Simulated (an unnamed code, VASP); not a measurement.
## SrHfO3: VASP beside the unnamed code

Aim: how closely do two programs agree when they are given the same cell, functional and k mesh?

Calculated with the unnamed code; plane waves, with VASP 6.6.1 beside it; relaxation of cell and atoms at PBEsol and zone-centre phonons at PBEsol.

### 1. Set-up

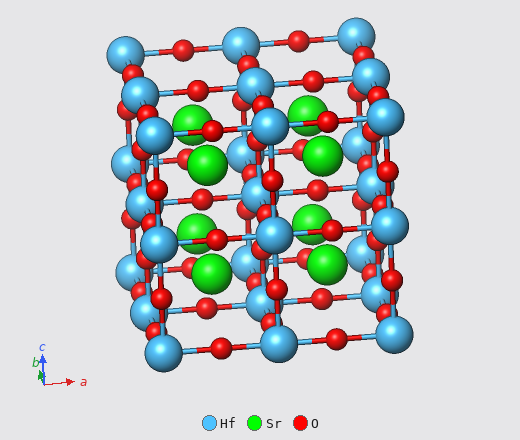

The starting structure, seen slightly off an axis (hafnium blue, strontium green, oxygen red). 2×2×2 cells are drawn. Some periodic images of atoms are drawn too.

As a file:

```xyz
5
Lattice="4.0954 0.0000 0.0000 0.0000 4.0954 0.0000 0.0000 0.0000 4.0954" Properties=species:S:1:pos:R:3 pbc="T T T"
Hf    0.0000    0.0000    0.0000
Sr    2.0477    2.0477    2.0477
O     0.0000    0.0000    2.0477
O     0.0000    2.0477    0.0000
O     2.0477    0.0000    0.0000
```

### 2. VASP: relaxation of cell and atoms, PBEsol

The relaxed volume is the usual yardstick between codes: its relative difference is about their pressure difference at one cell divided by the bulk modulus.

Lines of VASP's logs that name or quote its potential files are left out.

Input file INCAR:

```
SYSTEM = SrHfO3
PREC = Accurate
ENCUT = 560
EDIFF = 1E-07
NELM = 100
ISMEAR = 0
SIGMA = 0.03
LREAL = .FALSE.
ALGO = Normal
GGA = PS
NBANDS = 25
LASPH = .TRUE.
LORBIT = 11
LWAVE = .FALSE.
LCHARG = .FALSE.
KPAR = 8
IBRION = 2
NSW = 50
ISIF = 3
EDIFFG = -0.002
```

Input file POSCAR:

```
SrHfO3
1.0
    4.0953894637      0.0000000000      0.0000000000
    0.0000000000      4.0953894637      0.0000000000
    0.0000000000      0.0000000000      4.0953894637
Hf Sr O
1 1 3
Direct
    0.0000000000      0.0000000000      0.0000000000
    0.5000000000      0.5000000000      0.5000000000
    0.0000000000      0.0000000000      0.5000000000
    0.0000000000      0.5000000000      0.0000000000
    0.5000000000      0.0000000000      0.0000000000
```

Input file KPOINTS:

```
Automatic mesh
0
Gamma
6 6 6
0 0 0
```

The projector-augmented-wave data sets are Hf_pv, Sr_sv and O (PBE family, release 64).

Command:

```bash
$ mpirun -np 8 vasp_std
```

Numbers of over 12 decimals in the logs are rounded to 6 here.

The program printed:

```text
[banner, memory and clock lines left out]
running    8 mpi-ranks, on    1 nodes
 distrk:  each k-point on    1 cores,    8 groups
 distr:  one band on    1 cores,    1 groups

 POSCAR found type information on POSCAR HfSrO
 POSCAR found :  3 types and       5 ions
|                                                                             |
|           W    W    AA    RRRRR   N    N  II  N    N   GGGG   !!!           |
|           W    W   A  A   R    R  NN   N  II  NN   N  G    G  !!!           |
|           W    W  A    A  R    R  N N  N  II  N N  N  G       !!!           |
|           W WW W  AAAAAA  RRRRR   N  N N  II  N  N N  G  GGG   !            |
|           WW  WW  A    A  R   R   N   NN  II  N   NN  G    G                |
|           W    W  A    A  R    R  N    N  II  N    N   GGGG   !!!           |
|                                                                             |
|     For optimal performance we recommend to set                             |
|       NCORE = 2 up to number-of-cores-per-socket                            |
|     NCORE specifies how many cores store one orbital (NPAR=cpu/NCORE).      |
|     This setting can greatly improve the performance of VASP for DFT.       |
|     The default, NCORE=1 might be grossly inefficient on modern             |
|     multi-core architectures or massively parallel machines. Do your        |
|     Unfortunately you need to use the default for GW and RPA                |
|     calculations (for HF NCORE is supported but not extensively tested      |
|     yet).                                                                   |
|                                                                             |

|                                                                             |
|               ----> ADVICE to this user running VASP <----                  |
|                                                                             |
|     You enforced a specific xc type in the INCAR file but a different       |
|     [... a line on the potential file left out ...]
|     I HOPE YOU KNOW WHAT YOU ARE DOING!                                     |
|                                                                             |

 LDA part: xc-table for (Slater+PW92), standard interpolation
 POSCAR, INCAR and KPOINTS ok, starting setup
 FFT: planning ... GRIDC
 FFT: planning ... GRID_SOFT
 FFT: planning ... GRID
 WAVECAR not read
 entering main loop
       N       E                     dE             d eps       ncg     rms          rms(c)
DAV:   1     0.228108710103E+03    0.22811E+03   -0.22004E+04  1000   0.156E+03
DAV:   2    -0.382434944357E+02   -0.26635E+03   -0.25947E+03  1296   0.357E+02
DAV:   3    -0.509657360234E+02   -0.12722E+02   -0.12679E+02  1438   0.740E+01
DAV:   4    -0.512592770183E+02   -0.29354E+00   -0.29313E+00  1517   0.824E+00
DAV:   5    -0.512625666573E+02   -0.32896E-02   -0.32894E-02  1329   0.778E-01    0.692E+01
DAV:   6    -0.453201329415E+02    0.59424E+01   -0.31342E+01  1141   0.314E+01    0.581E+01
DAV:   7    -0.451675104236E+02    0.15262E+00   -0.18304E+00  1266   0.885E+00    0.322E+01
DAV:   8    -0.451335460806E+02    0.33964E-01   -0.16824E-01  1380   0.361E+00    0.472E+00
DAV:   9    -0.451268783250E+02    0.66678E-02   -0.52147E-02  1294   0.147E+00    0.206E+00
DAV:  10    -0.451265300670E+02    0.34826E-03   -0.61407E-03  1329   0.497E-01    0.119E-01
DAV:  11    -0.451265243043E+02    0.57627E-05   -0.44855E-04  1274   0.143E-01    0.222E-01
DAV:  12    -0.451265323718E+02   -0.80675E-05   -0.12080E-04  1481   0.771E-02    0.777E-02
DAV:  13    -0.451265342910E+02   -0.19191E-05   -0.14701E-05  1336   0.221E-02    0.201E-02
DAV:  14    -0.451265333738E+02    0.91711E-06   -0.33041E-06  1255   0.131E-02    0.276E-02
DAV:  15    -0.451265330514E+02    0.32240E-06   -0.68509E-07  1242   0.503E-03    0.517E-03
DAV:  16    -0.451265330754E+02   -0.23913E-07   -0.54913E-08   799   0.170E-03
   1 F= -.45126533E+02 E0= -.45126533E+02  d E =-.451265E+02
 curvature:   0.00 expect dE= 0.000E+00 dE for cont linesearch  0.000E+00
 trial: gam= 0.00000 g(F)=  0.000E+00 g(S)=  0.221E-07 ort = 0.000E+00 (trialstep = 0.100E+01)
 search vector abs. value=  0.222E-07
 reached required accuracy - stopping structural energy minimisation
```

OUTCAR, selected parts (step 2):

```text
ion  position               nearest neighbor table
   1  0.000  0.000  0.000-   3 2.05   4 2.05   5 2.05   3 2.05   4 2.05   5 2.05   2 3.55   2 3.55
                             2 3.55   2 3.55   2 3.55   2 3.55   2 3.55   2 3.55
   2  0.500  0.500  0.500-   3 2.90   4 2.90   5 2.90   4 2.90   5 2.90   3 2.90   5 2.90   5 2.90
                             3 2.90   4 2.90   4 2.90   3 2.90   1 3.55   1 3.55   1 3.55   1 3.55
   3  0.000  0.000  0.500-   1 2.05   1 2.05   2 2.90   2 2.90   2 2.90   2 2.90
   4  0.000  0.500  0.000-   1 2.05   1 2.05   2 2.90   2 2.90   2 2.90   2 2.90
   5  0.500  0.000  0.000-   1 2.05   1 2.05   2 2.90   2 2.90   2 2.90   2 2.90

  LATTYP: Found a simple cubic cell.
 ALAT       =     4.0953894637

 Subroutine GETGRP returns: Found 48 space group operations
 (whereof 48 operations were pure point group operations)

The static configuration has the point symmetry O_h .

 Found     20 irreducible k-points:

   k-points           NKPTS =     20   k-points in BZ     NKDIM =     20   number of bands    NBANDS=     25

   dimension x,y,z NGX =    32 NGY =   32 NGZ =   32
   dimension x,y,z NGXF=    64 NGYF=   64 NGZF=   64

   ENCUT  =  560.0 eV  41.16 Ry    6.42 a.u.   7.90  7.90  7.90*2*pi/ulx,y,z

   NELECT =      38.0000    total number of electrons

 k-points in reciprocal lattice and weights: Automatic mesh
   0.00000000  0.00000000  0.00000000       0.005
   0.16666667  0.00000000  0.00000000       0.028
   0.33333333  0.00000000  0.00000000       0.028
   0.50000000  0.00000000  0.00000000       0.014
   0.16666667  0.16666667  0.00000000       0.056
   0.33333333  0.16666667  0.00000000       0.111
   0.50000000  0.16666667  0.00000000       0.056
   0.33333333  0.33333333  0.00000000       0.056
   0.50000000  0.33333333  0.00000000       0.056
[...]
0.50000000  0.50000000  0.33333333       0.028
   0.50000000  0.50000000  0.50000000       0.005

 average (electrostatic) potential at core
       1 -37.2654       2 -36.5727       3 -70.7445       4 -70.7445       5 -70.7445

 E-fermi :   2.5119

 k-point     1 :       0.0000    0.0000    0.0000
  band No.  band energies     occupation
    ...
     15       1.3414      2.00000
     16       1.3414      2.00000
     17       2.0968      2.00000
     18       2.0968      2.00000
     19       2.0968      2.00000
     20       6.0675      0.00000
     21       6.0675      0.00000
     22       6.0675      0.00000
     23       6.9920      0.00000
     24       7.3282      0.00000
    ...

 k-point     2 :       0.1667    0.0000    0.0000
  band No.  band energies     occupation
    ...
     15       1.0677      2.00000
     16       1.1446      2.00000
     17       1.2788      2.00000
     18       2.0168      2.00000
     19       2.0168      2.00000
     20       6.1893      0.00000
     21       6.7360      0.00000
     22       6.7360      0.00000
     23       7.5592      0.00000
     24       7.7414      0.00000
    ...

 k-point     3 :       0.3333    0.0000    0.0000
  band No.  band energies     occupation
    ...
     15       0.5785      2.00000
     16       0.5785      2.00000
     17       0.7993      2.00000
     18       1.9294      2.00000
     19       1.9294      2.00000
     20       6.4789      0.00000
     21       8.1229      0.00000
     22       8.1229      0.00000
     23       8.4132      0.00000
     24       8.5788      0.00000
    ...

  Total        0.0008730      0.0008730      0.0008730     -0.0000000     -0.0000000      0.0000000
  in kB        0.0203640      0.0203640      0.0203640     -0.0000000     -0.0000000      0.0000000
  external PRESSURE =       0.0203640 kB  Pullay stress =       0.0000000 kB

  energy-cutoff  :      560.00
  volume of cell :       68.69
      direct lattice vectors                 reciprocal lattice vectors
     4.095389464  0.000000000  0.000000000     0.244177021  0.000000000  0.000000000
     0.000000000  4.095389464  0.000000000     0.000000000  0.244177021  0.000000000
     0.000000000  0.000000000  4.095389464     0.000000000  0.000000000  0.244177021

 POSITION                                       TOTAL-FORCE (eV/Angst)
 -----------------------------------------------------------------------------------
      0.00000      0.00000      0.00000         0.000000      0.000000      0.000000
      2.04769      2.04769      2.04769         0.000000      0.000000      0.000000
      0.00000      0.00000      2.04769         0.000000      0.000000      0.000000
      0.00000      2.04769      0.00000         0.000000      0.000000      0.000000
      2.04769      0.00000      0.00000         0.000000      0.000000      0.000000
 -----------------------------------------------------------------------------------
    total drift:                                0.000000      0.000000     -0.000000

  FREE ENERGIE OF THE ION-ELECTRON SYSTEM (eV)
  ---------------------------------------------------
  free  energy   TOTEN  =       -45.1265330754 eV

  energy  without entropy=      -45.1265330754  energy(sigma->0) =      -45.12653308

 reached required accuracy - stopping structural energy minimisation

 total charge
# of ion       s       p       d       tot
------------------------------------------
    1        0.360   6.819   1.618   8.797
    2        1.993   5.742   0.167   7.902
    3        1.553   3.494   0.000   5.047
    4        1.553   3.494   0.000   5.047
    5        1.553   3.494   0.000   5.047
--------------------------------------------------
tot          7.011  23.044   1.785  31.840

[... 3 further parts left out ...]
```

The run keeps the 48 symmetry operations of its start, so it cannot find a distortion of lower symmetry.

### 3. The unnamed code: relaxation of cell and atoms, PBEsol

The unnamed code runs on its default PAW (the set named soft_2) files.

The same cell, functional, mesh and smearing now go to the unnamed code, which takes its cutoff from its data sets.

Input file input.yaml:

```yaml
crystal:
  lattice:
    - [4.0953894637, 0.0, 0.0]
    - [0.0, 4.0953894637, 0.0]
    - [0.0, 0.0, 4.0953894637]
  atoms:
    - { symbol: Hf, position: [0.0, 0.0, 0.0] }
    - { symbol: Sr, position: [0.5, 0.5, 0.5] }
    - { symbol: O, position: [0.0, 0.0, 0.5] }
    - { symbol: O, position: [0.0, 0.5, 0.0] }
    - { symbol: O, position: [0.5, 0.0, 0.0] }
hamiltonian:
  xc: pbesol
  pseudopotentials: { kind: paw }
kpoints:
  mp_grid: { grid: [6, 6, 6] }
scf:
  occupations: { method: gaussian, width: 0.03 }
relax:
  f_tol: 0.01
  max_steps: 60
  cell: { stress_tol: 0.05 }
output:
  forces: true
  stress: true
```

Command:

```bash
$ dft run input.yaml --threads 4 --pin off --max-ram 9216MiB --backend cpu --events-out ev --progress --plain --runs-dir out
```

The program printed:

```text
Engine: dft, aarch64-unknown-linux-gnu
Pseudopotentials: kind: paw
Pseudopotential: Hf, paw, valence charge 26, recommended cutoff 420 eV (normal), Hf.paw
Pseudopotential: Sr, paw, valence charge 10, recommended cutoff 420 eV (normal), Sr.paw
Pseudopotential: O, paw, valence charge 6, recommended cutoff 420 eV (normal), O.paw
Functional definition: PBEsol
  exchange = pbesol_x
  correlation = pbesol_c
Crystal: 5 atoms, lattice volume = 68.689 Å³
Basis set: ecut = 420 eV, 1357 PW (Γ), exchange–correlation on 60×60×60 points (8 copies of the dense FFT grid, shifted against one another)
Bands: 33, of which v1, the nominal top of the filled ones, is band 27 counted from 1 (26 counted from 0)
Symmetry: 48 space group operations
Space group: Pm-3m (ITA 221), of the structure as read, at distance tolerance 4.1e-5 Å
k-points: 20 of 216
Non-local potential: Hf, projectors of the file, l = 0: 3, l = 1: 2, l = 2: 2, l = 3: 3
Non-local potential: Sr, projectors of the file, l = 0: 3, l = 1: 2, l = 2: 2
Non-local potential: O, projectors of the file, l = 0: 2, l = 1: 2, l = 2: 1
PAW form: soft (Blöchl's): semilocal exchange-correlation on the pseudo side does not see the compensation charge
PAW frozen core: Hf, regenerated for the run's functional, and the local potential with it (the file was generated under x = pbe(κ = 0.804, μ = 0.219515), c = pbe(β = 0.066725))
PAW frozen core: Sr, regenerated for the run's functional, and the local potential with it (the file was generated under x = pbe(κ = 0.804, μ = 0.219515), c = pbe(β = 0.066725))
PAW frozen core: O, regenerated for the run's functional, and the local potential with it (the file was generated under x = pbe(κ = 0.804, μ = 0.219515), c = pbe(β = 0.066725))
PAW one-centre angular grid: Hf, 590 points (default); XC on 64 Gauss nodes
PAW one-centre angular grid: Sr, 110 points (default); XC on 64 Gauss nodes
PAW one-centre angular grid: O, 110 points (default); XC on 64 Gauss nodes
Initial density: superposition of atomic densities (neutral atoms: chi_scale 0, normalization atom), corrected by the library's trained network
Initial wavefunctions: pseudopotential atomic-orbital guess
Functional: x = pbesol(κ = 0.804, μ = 0.123457), c = pbesol(β = 0.046)
SCF iter   1: F=—  HF=-20782.018234 eV  |F-HF|=—  |Δ(HF+E_count)|=         —  Δρ=1.63e-2  dr2=1.54e-1  ethr=1.77e-3  ⟨swp⟩=7.8  Hψ=2968  notcnv=0
preconditioner: auto → Resta (q_TF=auto, 2.621 Å⁻¹)  ε∞=4.5  [insulator: Δε(μ)=3.465 eV  Ē_g=16.982 eV  σ=0.030 eV  W_gap=1.00  n_scr=18 (ndim 8)  ℏωp=31.7 eV  f_vac=0.016  D(μ)=0.00/eV (n_scr^D=0)  ε∞_Penn≈4.5]
SCF iter   2: F=—  HF=-20781.980013 eV  |F-HF|=—  |Δ(HF+E_count)|=   3.82e-2  Δρ=2.95e-3  dr2=2.23e-3  ethr=2.86e-4  ⟨swp⟩=2.2  Hψ=1293  notcnv=0  defer=34
SCF iter   3: F=—  HF=-20781.979776 eV  |F-HF|=—  |Δ(HF+E_count)|=   2.37e-4  Δρ=1.20e-3  dr2=6.39e-4  ethr=4.14e-6  ⟨swp⟩=2.0  Hψ=1092  notcnv=0  defer=35
SCF iter   4: F=—  HF=-20781.979842 eV  |F-HF|=—  |Δ(HF+E_count)|=   6.54e-5  Δρ=5.24e-4  dr2=1.15e-4  ethr=1.18e-6  ⟨swp⟩=2.1  Hψ=1032  notcnv=0  defer=35
SCF iter   5: F=—  HF=-20781.979795 eV  |F-HF|=—  |Δ(HF+E_count)|=   4.67e-5  Δρ=1.20e-4  dr2=5.99e-6  ethr=2.13e-7  ⟨swp⟩=2.0  Hψ=1004  notcnv=0  defer=35
SCF iter   6: F=—  HF=-20781.979825 eV  |F-HF|=—  |Δ(HF+E_count)|=   3.01e-5  Δρ=3.87e-5  dr2=1.17e-6  ethr=1.11e-8  ⟨swp⟩=2.0  Hψ=1165  notcnv=0  defer=35
SCF iter   7: F=-20781.979825 eV  HF=-20781.979825 eV  |F-HF|=1.09e-8  |Δ(HF+E_count)|=   1.57e-7  Δρ=5.02e-6  dr2=2.99e-8  ethr=1.85e-10  ⟨swp⟩=3.8  Hψ=3040  notcnv=0
SCF 1 converged in 7 iterations: F = -20781.979825 eV  dr2 = 2.99e-8
  greatest PAW one-centre occupation: 0.999 electrons in one spin orbital (limit 2), on the Hf atom at site 0 (counted from 0), in its partial waves of l = 0
relax step   1: F+E_penalty+E_count = -20781.97982510 eV  Δ(F+E_penalty+E_count) = +0.000e0 eV  max|allowed force component| = 3.771e-29 eV/Å  Δτ_max = 0.0000 Å  P = +1.322 GPa  Ω = 68.689 Å³  (7 SCF iters, dr2 threshold 1.00e-7 eV, accepted)
[...]
relax step   2: F+E_penalty+E_count = -20781.97916389 eV  Δ(F+E_penalty+E_count) = +6.612e-4 eV  max|allowed force component| = 2.337e-30 eV/Å  Δτ_max = 0.0000 Å  P = -0.484 GPa  Ω = 69.382 Å³  energy of the carried Pulay correction = -2.440e-3 eV  (6 SCF iters, dr2 threshold 5.00e-7 eV, accepted)
[...]
relax step   3: F+E_penalty+E_count = -20781.98010731 eV  Δ(F+E_penalty+E_count) = -9.434e-4 eV  max|allowed force component| = 1.966e-30 eV/Å  Δτ_max = 0.0000 Å  P = -0.006 GPa  Ω = 69.195 Å³  energy of the carried Pulay correction = -1.784e-3 eV  (4 SCF iters, dr2 threshold 5.00e-7 eV, accepted)
[...]
relax step   4: F+E_penalty+E_count = -20781.98200553 eV  Δ(F+E_penalty+E_count) = -1.898e-3 eV  max|allowed force component| = 1.397e-30 eV/Å  Δτ_max = 0.0000 Å  P = +0.044 GPa  Ω = 69.195 Å³  stress off target by 4.45e-2 GPa  SCF on the basis re-selected at this cell (its energy is not comparable with the rows above)  (7 SCF iters)
basis re-selected at this cell: Δ(F+E_penalty+E_count) = -1.898e-3 eV, ΔP = +0.051 GPa vs the last step (what re-selecting the basis moved, of the pressure what is left beyond the Pulay correction that the steps carried, after the strain that the cell walked since its last selection, with what the two solves' SCF thresholds leave and, on support functions, any second-order correction that the steps lacked; it is no m [...]
SCF converged after 7 iterations
Free energy (F): -20781.982006 eV
Harris-Foulkes:  -20781.982006 eV  (|F-HF|=0.00e0)
Internal energy: -20781.982006 eV  (E = F + TS)
E sigma→0 (E₀):  -20781.982006 eV
Fermi energy:    12.783054 eV
--- Per-component energies (eV) ---
  E_band       = -120.654419
  E_kinetic    = 1193.216879
  E_local      = -8241.129612  (includes V_loc(G=0)·N_el)
  E_nonlocal   = -888.426055
  E_hartree    = 3628.416258
  E_xc         = -689.753035
  E_vxc        = -710.368973  (∫ρ·V_xc dr)
  E_paw        = -9909.911641  (= ΣΔE_a)
  E_vpaw       = 1269.213500  (= ΣTr[D̂ρ^β])
  E_aug_tail   = 0.007432  (compensation charges beyond the density's cutoff)
  E_ewald      = -5875.893535
  E_core_change = 1.491303  (= ΣΔE_core)
  E_smearing   = -0.000000  (= −TS)
  E_closure    = 0.000000  (closes the sum)
  Σ components = -20781.982006   (vs F -20781.982006, Δ=0.00e0)
--- Forces (eV/Å), atoms counted from 1 ---
  atom   1  Hf    -0.00000000    -0.00000000    -0.00000000
  atom   2  Sr     0.00000000     0.00000000     0.00000000
  atom   3  O     -0.00000000     0.00000000    -0.00000000
  atom   4  O     -0.00000000     0.00000000    -0.00000000
  atom   5  O      0.00000000     0.00000000     0.00000000
  max |Σ_I F_I| component: 2.22e-30 eV/Å
--- Stress (GPa, compression-positive) ---
        0.044486      -0.000000      -0.000000
       -0.000000       0.044486      -0.000000
       -0.000000      -0.000000       0.044486
  P = ⅓ Tr σ = 0.0445 GPa (0.445 kbar)
--- Relaxed structure (3 steps of the walk, 3 accepted, 1 SCFs on fresh bases) ---
  F+E_penalty+E_count = -20781.98200553 eV   max|allowed force component| = 1.397e-30 eV/Å   (the final SCF, on the basis selected at the relaxed cell)
  cell:  # Å, volume = 69.1948 Å³
    - [4.105423, 0, 0]
    - [0, 4.105423, 0]
    - [0, 0, 4.105423]
  atoms:
    - { symbol: Hf, position: [0, 0, 0] }
    - { symbol: Sr, position: [0.5, 0.5, 0.5] }
    - { symbol: O, position: [0, 0, 0.5] }
    - { symbol: O, position: [0, 0.5, 0] }
    - { symbol: O, position: [0.5, 0, 0] }
```

Wall time 5 s (4 threads of Arm Neoverse N1, shared host); peak memory 0.4 GiB.

### 4. Comparison

Known differences besides the PAW data sets themselves: both relaxations stop at a tolerance, which leaves soft axes loose, and VASP keeps its plane-wave basis; the data sets hold 54 valence electrons in the unnamed code (default PAW (the set named soft_2) files) and 38 in VASP; the cutoff is 420 eV in the unnamed code and 560 eV in VASP; the unnamed code makes its cores anew for this functional, VASP keeps those of its PBE data sets; the unnamed code adds a Pulay correction to the stress that steers its cell, VASP none. Total energies have different zeros and are not compared.

Both answers:

| quantity | unnamed code | VASP | difference |
| --- | --- | --- | --- |
| volume (Å³) | 69.19 | 68.69 | +0.74 % |
| edge a after relaxation, in the typed setting (Å) | 4.105 | 4.095 | +0.24 % |

The walks stopped with 0.04 GPa left in the unnamed code and 0.00 GPa in VASP; each walk ends within a tolerance, so the volume difference is uncertain by about these residues over the bulk modulus, most in soft cells.

(Continued in part 2 of 2.)

[Lines on the potential files, build, host, timing and source positions are cut from VASP's logs without a mark.]

[Logs are printed without paths, hosts, clocks, repeated set-up lines and the standing remarks that a program may print on its own settings, such as how far it seeks lower states.]

[Hosts, paths, dates, database ids (printed as entryN), source tags and the programs' standing remarks are cut or masked in the printed files.]
